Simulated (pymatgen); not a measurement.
# X-ray and neutron powder patterns of CaGe₂O₅

CaGe₂O₅ (space group C2/c, No. 15); a = 6.563 Å, b = 8.806 Å, c = 6.896 Å and β = 113.2° (computed by DFT). The two patterns below are simulations from the same structure, for X-rays of 0.8266 Å and neutrons of 2.41 Å (without magnetic scattering). The axis d doesn’t depend on the wavelength, so lines of the same planes stand at the same place.

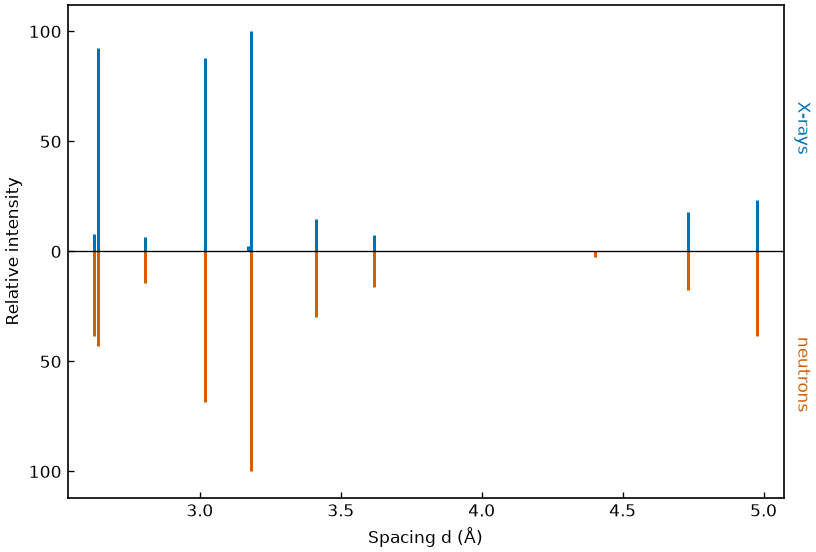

(112̄), at d = 3.183 Å, is the strongest line with both in the range shown. (221̄) goes from 8 % with X-rays to 39 % with neutrons. (130) goes from 92 % with X-rays to 43 % with neutrons. X-rays scatter from electrons, so Ge with 32 of them outweighs O with 8, and the atoms' scattering falls off towards small d. Neutrons scatter from nuclei, without such a fall-off, and with scattering lengths that have nothing to do with the number of electrons: 8.2 fm for Ge, 4.7 fm for Ca and 5.8 fm for O. The X-ray pattern was computed with B factors of 0.8 to 1.6 Å², the neutron pattern with the atoms at rest. Both patterns are scaled to their strongest line in the range shown; lines under about 0.5 % are missing. Whether CaGe₂O₅ takes this structure at room conditions isn't tested here.

Wall times of the underlying runs (pymatgen, CaGe2O5), all on 1 thread of Arm Neoverse V1, shared host:

| run | wall time |
| --- | --- |
| X-ray powder pattern | 1.4 s |
| neutron powder pattern | 1.5 s |
